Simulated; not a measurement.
# SiO₂: Seebeck coefficient, conductivity and power factor with electrons

Cristobalite (SiO₂), tetragonal, space group P4₁2₁2 (No. 92); a = 5.029 Å and c = 7.010 Å, at 600 K. Bands from the unnamed code (PBEsol, 10 × 10 × 6 k-points) were interpolated to a fine mesh. The curves assume rigid bands and one relaxation time τ for all carriers. The cell was relaxed with the same functional.

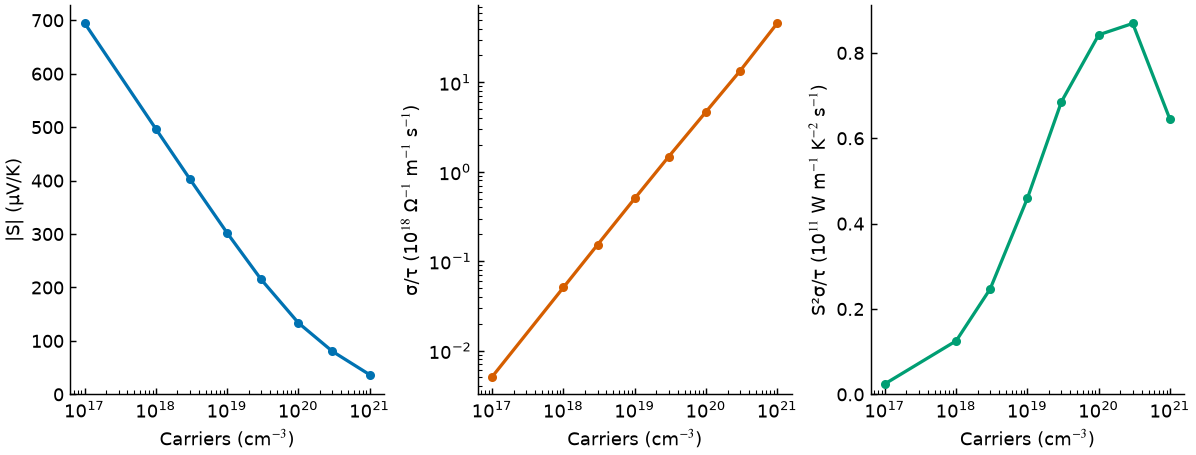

|S| falls with doping while the conductivity rises, so their combination S²σ has a best doping. Of the dopings shown, 3 × 10²⁰ cm⁻³ gives the largest S²σ/τ, 8.69 × 10¹⁰ W m⁻¹ K⁻² s⁻¹, with |S| = 80 µV/K. To turn this into a power factor one needs τ, which these bands don't give: with τ = 10 fs it would be 8.7 µW cm⁻¹ K⁻². A crystal with so wide a gap can hardly be doped like this; the curves show what its bands alone would give. SiO₂ usually takes another structure.

Unless a measurement is named, the values are calculated.

Measured cost of this study's runs, whether or not they are used above (unnamed code, PBEsol, SiO2, 12 atoms, k-mesh 4×4×4, cutoff 600 eV), all on 4 threads of Arm Neoverse V1, shared host:

| run | dense mesh | runs | wall time |
| --- | --- | --- | --- |
| SCF | – | 1 | 5.1 s |
| cell relaxation | – | 2 | 13 to 30 s each |
| SCF, dense-mesh levels and bands, from a saved state | 10×10×6 | 1 | 56 s |
| SCF and states at listed k-points, from a saved state | – | 1 | 55 s |

Each time is that of one step. Some steps read the files of earlier runs, which need not all be listed here.
